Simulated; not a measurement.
Run report: GaN, single-point calculation

GaN (P6₃mc, 4 atoms in the cell), computed with DFT, PBEsol, dispersion d3bjatm, plane waves, PAW, no spin polarisation.

The structure derives from an entry of the Crystallography Open Database.

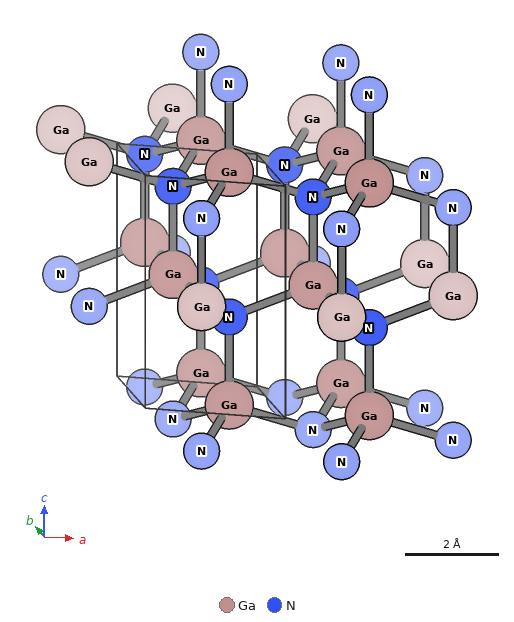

Figure 1. The structure (ball-and-stick view of the cell of the calculation, repeated 2 × 2 × 1, seen slightly off an axis; neighbours outside the cell are drawn fainter). An atom can appear more than once, as a periodic image. Near neighbours in the periodic cell (some may lie outside the picture): Ga has 4 N at 1.95 to 1.96 Å; N has 4 Ga at 1.95 to 1.96 Å.

Summary:

- outcome: converged
- space group (tolerance 0.01 Å): P6₃mc (186)
- electrons treated: 36
- free energy: −8246.4988 eV
- Fermi energy: 10.503 eV
- gap on the k-point mesh: 2.20 eV
- pressure: −4.66 GPa
- largest force (length of the vector): 0.001 eV/Å
- hardware: 4 threads of Intel Xeon @ 3.00GHz (Skylake/Cascade Lake), 32 GiB of memory available, shared host
- wall time: 3.1 s (CPU time 11 s)
- peak memory: 0.51 GiB

Remarks:

Settings chosen away from the usual ones: hamiltonian.dispersion set to d3bjatm; kpoints.mp_grid.shift set to [0.5, 0.5, 0.5]. The program warns: the k-point mesh lowers the symmetry that the run can use.

Input file:
```yaml
crystal:
  lattice:
    - [3.2062346808, 0.0, 0.0]
    - [-1.6031173404, 2.7766806841, 0.0]
    - [0.0, 0.0, 5.1658842923]
  atoms:
    - { symbol: Ga, position: [0.6666666667, 0.3333333333, -0.0017409537] }
    - { symbol: Ga, position: [0.3333333333, 0.6666666667, 0.4982590463] }
    - { symbol: "N", position: [0.6666666667, 0.3333333333, 0.3767409537] }
    - { symbol: "N", position: [0.3333333333, 0.6666666667, 0.8767409537] }
basis:
  ecutwfc: 420
kpoints:
  mp_grid: { grid: [12, 12, 7], shift: [0.5, 0.5, 0.5] }
hamiltonian:
  xc: pbesol
  dispersion: d3bjatm
scf:
  occupations: { method: gaussian, width: 0.1 }
output:
  forces: true
  eigenvalues: true
  stress: true
```

Command:
```bash
dft run input.yaml --threads 4 --pin off --max-ram 10240MiB --backend cpu --events-out ev --progress --plain --runs-dir out
```

The program's output:
```
Warning: crystal.symmetry: narrowed to the stabiliser of the k-point mesh — unitary ops 12 → 4; excluded 8 operations that carry a point of the 12×12×7 mesh (shift [0.5, 0.5, 0.5]) off the mesh (the run samples exactly the mesh kpoints.mp_grid names, as under crystal.symmetry.detect: false, and its converged state has the mesh's symmetry, not the crystal's; ε∞, the Born charges and the force constants of a linear response (`dielectric:` by the response, `phonons.method: dfpt`) are averaged over those of the crystal's operations that the state keeps within a tolerance, where `mesh_tensors`, `unaveraged_element` or `gamma_mean_max_change_ev_ang2` stands beside them; a row that `dielectric.field_direction` solves alone is averaged likewise, with nothing beside; a Γ-centred mesh of equal divisions is mapped onto itself by every operation and keeps the whole group, as does a half-shifted one under kpoints.further_shifts: images)
Engine: dft, x86_64-unknown-linux-gnu
Pseudopotentials: kind: paw
Pseudopotential: Ga, paw, valence charge 13, recommended cutoff 420 eV (normal), Ga.paw
Pseudopotential: N, paw, valence charge 5, recommended cutoff 420 eV (normal), N.paw
Functional definition: PBEsol
  exchange = pbesol_x
  correlation = pbesol_c
Crystal: 4 atoms, lattice volume = 45.990 Å³
Basis set: ecut = 420 eV, 917 PW (Γ), exchange–correlation on 48×48×72 points (8 copies of the dense FFT grid, shifted against one another)
Bands: 22, of which v1, the nominal top of the filled ones, is band 18 counted from 1 (17 counted from 0)
Symmetry: 4 space group operations
k-points: 168 of 1008 (time reversal used)
Non-local potential: Ga, projectors of the file, l = 0: 2, l = 1: 2, l = 2: 3, l = 3: 1
Non-local potential: N, projectors of the file, l = 0: 2, l = 1: 2, l = 2: 1
PAW form: soft (Blöchl's): semilocal exchange-correlation on the pseudo side does not see the compensation charge
PAW frozen core: Ga, regenerated for the run's functional, and the local potential with it (the file was generated under x = pbe(κ = 0.804, μ = 0.2195149727645171), c = pbe(β = 0.06672455060314922))
PAW frozen core: N, regenerated for the run's functional, and the local potential with it (the file was generated under x = pbe(κ = 0.804, μ = 0.2195149727645171), c = pbe(β = 0.06672455060314922))
PAW one-centre angular grid: Ga, 590 points (default); XC on 64 Gauss nodes
PAW one-centre angular grid: N, 110 points (default); XC on 64 Gauss nodes
Initial density: superposition of atomic densities (neutral atoms: chi_scale 0, normalization atom), corrected by the library's trained network
Initial wavefunctions: pseudopotential atomic-orbital guess
Functional: x = pbesol(κ = 0.804, μ = 0.12345679012345678), c = pbesol(β = 0.046)
SCF iter   1: F=—  HF=-8246.519235 eV  |F-HF|=—  |Δ(HF+E_count)|=         —  Δρ=1.27e-2  dr2=7.19e-2  ethr=1.77e-3  ⟨swp⟩=4.6  Hψ=14369  notcnv=0
preconditioner: auto → Resta (q_TF=auto, 2.619 Å⁻¹)  ε∞=5.0  [insulator: Δε(μ)=2.116 eV  Ē_g=16.422 eV  σ=0.100 eV  W_gap=1.00  n_scr=22 (ndim 8)  ℏωp=32.9 eV  f_vac=0.010  D(μ)=0.00/eV (n_scr^D=0)  ε∞_Penn≈5.0]
SCF iter   2: F=—  HF=-8246.499018 eV  |F-HF|=—  |Δ(HF+E_count)|=   2.02e-2  Δρ=1.86e-3  dr2=1.59e-3  ethr=2.00e-4  ⟨swp⟩=2.1  Hψ=6288  notcnv=0
SCF iter   3: F=—  HF=-8246.498841 eV  |F-HF|=—  |Δ(HF+E_count)|=   1.78e-4  Δρ=8.90e-4  dr2=2.72e-4  ethr=4.42e-6  ⟨swp⟩=2.2  Hψ=4847  notcnv=0
SCF iter   4: F=—  HF=-8246.498862 eV  |F-HF|=—  |Δ(HF+E_count)|=   2.17e-5  Δρ=1.61e-4  dr2=1.34e-5  ethr=7.57e-7  ⟨swp⟩=2.0  Hψ=6720  notcnv=0
SCF iter   5: F=—  HF=-8246.498838 eV  |F-HF|=—  |Δ(HF+E_count)|=   2.48e-5  Δρ=1.07e-4  dr2=3.39e-6  ethr=3.72e-8  ⟨swp⟩=2.0  Hψ=6704  notcnv=0
SCF iter   6: F=—  HF=-8246.498840 eV  |F-HF|=—  |Δ(HF+E_count)|=   2.14e-6  Δρ=1.91e-5  dr2=1.26e-7  ethr=9.41e-9  ⟨swp⟩=2.8  Hψ=6713  notcnv=0
SCF iter   7: F=-8246.498840 eV  HF=-8246.498840 eV  |F-HF|=5.51e-9  |Δ(HF+E_count)|=   8.07e-8  Δρ=3.11e-6  dr2=4.41e-9  ethr=2.78e-10  ⟨swp⟩=4.0  Hψ=12188  notcnv=0
SCF 1 converged in 7 iterations: F = -8246.498840 eV  dr2 = 4.41e-9
  greatest PAW one-centre occupation: 0.995 electrons in one spin orbital (limit 2), on the Ga atom at site 1 (counted from 0), in its partial waves of l = 2
```

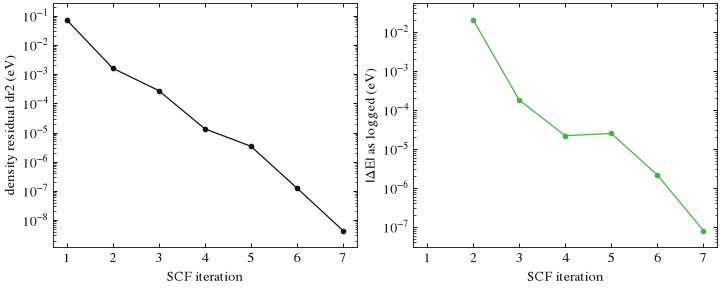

Figure 2. Convergence of the self-consistent field: density residual dr2 and size of the energy change against the SCF iteration. The residual falls at every step.

```
SCF converged after 7 iterations
Free energy (F): -8246.498840 eV
Harris-Foulkes:  -8246.498840 eV  (|F-HF|=5.51e-9)
Internal energy: -8246.498840 eV  (E = F + TS)
E sigma→0 (E₀):  -8246.498840 eV
Fermi energy:    10.503301 eV
--- Per-component energies (eV) ---
  E_band       = -18.437256
  E_kinetic    = 492.627195
  E_local      = -3915.283409  (includes V_loc(G=0)·N_el)
  E_nonlocal   = 951.020014
  E_hartree    = 1797.578224
  E_xc         = -255.055469
  E_vxc        = -267.308884  (∫ρ·V_xc dr)
  E_paw        = -4152.155119  (= ΣΔE_a)
  E_vpaw       = -874.649545  (= ΣTr[D̂ρ^β])
  E_aug_tail   = 0.000077  (compensation charges beyond the density's cutoff)
  E_ewald      = -3166.201306
  E_disp       = -0.811200  (pairwise vdW)
  E_core_change = 1.782153  (= ΣΔE_core)
  E_smearing   = -0.000000  (= −TS)
  E_closure    = -0.000000  (closes the sum)
  Σ components = -8246.498840   (vs F -8246.498840, Δ=0.00e0)
--- Forces (eV/Å), atoms counted from 1 ---
  atom   1  Ga     0.00000543    -0.00000313    -0.00071154
  atom   2  Ga    -0.00000543     0.00000313    -0.00071154
  atom   3  N      0.00000090    -0.00000052     0.00070877
  atom   4  N     -0.00000090     0.00000052     0.00070877
  max |Σ_I F_I| component: 5.54e-6 eV/Å
--- Stress (GPa, compression-positive) ---
       -5.698823       0.000281       0.000000
        0.000281      -5.698498       0.000000
        0.000000       0.000000      -2.584280
  P = ⅓ Tr σ = -4.6605 GPa (-46.605 kbar)
--- Band table (eV; the first three rows and the last of 168) ---
  k-point 0: bands = ["-6.3935", "-5.5515", "-4.0085", "-3.9942", "-3.9819", "-3.9371", "-3.9319", "-3.7592", "-3.7562", "-3.6669", "-3.6567", "-2.3654", "2.5917", "7.9946", "8.2535", "8.8322", "9.3621", "9.3676", "11.8600", "13.8222", "18.4149", "18.6943"]
  k-point 1: bands = ["-6.2785", "-5.5912", "-3.9984", "-3.9919", "-3.9563", "-3.9465", "-3.9407", "-3.7429", "-3.7426", "-3.6752", "-3.6634", "-2.7477", "3.2874", "8.0344", "8.1107", "8.3789", "9.1693", "9.2523", "12.5267", "13.9012", "18.0805", "18.6600"]
  k-point 2: bands = ["-6.0801", "-5.6892", "-3.9893", "-3.9852", "-3.9616", "-3.9573", "-3.8650", "-3.7214", "-3.7096", "-3.6937", "-3.6769", "-3.2290", "4.3865", "6.9065", "8.3260", "8.5560", "8.9097", "9.0483", "13.2904", "13.9704", "17.6797", "18.0520"]
  k-point 167: bands = ["-5.4389", "-5.4389", "-3.9558", "-3.9558", "-3.8357", "-3.8357", "-3.7281", "-3.7281", "-3.6627", "-3.6627", "-2.3178", "-2.3178", "2.9097", "2.9097", "7.4990", "7.4990", "7.5948", "7.5948", "13.7821", "13.7821", "17.1030", "17.1030"]
```
